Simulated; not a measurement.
# How much light MgF₂ reflects

Sellaite (MgF₂) in the tetragonal space group P4₂/mnm, with a = 4.639 Å and c = 3.062 Å. The response was computed with PBEsol, from independent transitions between the bands, on a mesh of 6 × 6 × 10 k-points with the bands interpolated in between, with Gaussian lines of 0.17 eV full width. The curve follows from the dielectric function for the field along the optic axis.

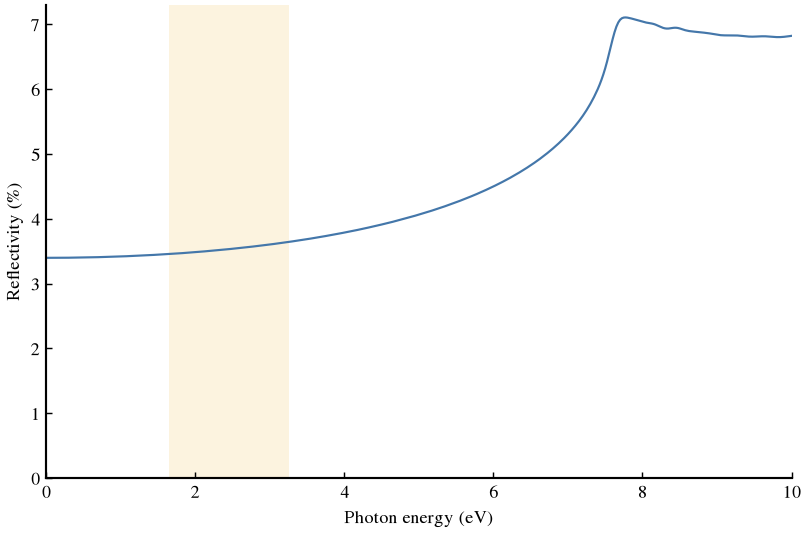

At normal incidence a surface in air reflects 3.5 % of light of 2.0 eV. Visible light is shaded. All of it lies below the calculated gap, so a perfect crystal would be colourless at this level.

Excitons, which would raise the index near the gap, are left out. Local fields are left out too. Since PBEsol tends to underestimate gaps, a measured index is probably lower.

Measured cost: 11 s on 4 threads of Intel Xeon Platinum 8559C (Emerald Rapids), shared host (SCF, optical response and bands, PBEsol, MgF2, 6 atoms, k-mesh 5×5×7, cutoff 420 eV, dense mesh 6×6×10).
